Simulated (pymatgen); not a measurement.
# Powder pattern of NaFeAs

NaFeAs (space group P4/nmm, No. 129), with a = 3.877 Å and c = 7.322 Å (computed by DFT). This is a computed pattern, not a measured one: kinematic X-ray intensities for X-rays of 0.1173 Å from 2° to 6°, with the atoms at rest and neutral spherical atoms. Lines under 0.5 % of the strongest are left out.

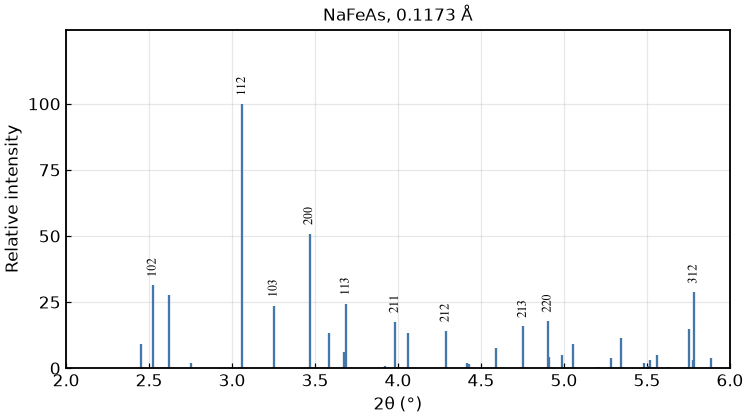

(112) dominates at 2θ = 3.06° (d = 2.194 Å). The next strongest, (200) at 3.47°, reaches 51 % of it. The lines (004) and (005) are orders of reflection by the same planes, stacked along the long c axis. Towards low angles the pattern ends with (110) at 2.45°, from planes 2.741 Å apart.

The nine strongest lines:

| 2θ (°) | d (Å) | hkl | planes | relative intensity |
| --- | --- | --- | --- | --- |
| 2.52 | 2.662 | 102 | 8 | 31 |
| 2.62 | 2.567 | 111 | 8 | 28 |
| 3.06 | 2.194 | 112 | 8 | 100 |
| 3.25 | 2.066 | 103 | 8 | 24 |
| 3.47 | 1.938 | 200 | 4 | 51 |
| 3.69 | 1.823 | 113 | 8 | 24 |
| 3.98 | 1.687 | 211 | 16 | 18 |
| 4.91 | 1.371 | 220 | 4 | 18 |
| 5.78 | 1.163 | 312 | 16 | 29 |

Run time: 1.5 s on 1 thread of Arm Neoverse V1, shared host (pymatgen, X-ray powder pattern, NaFeAs).
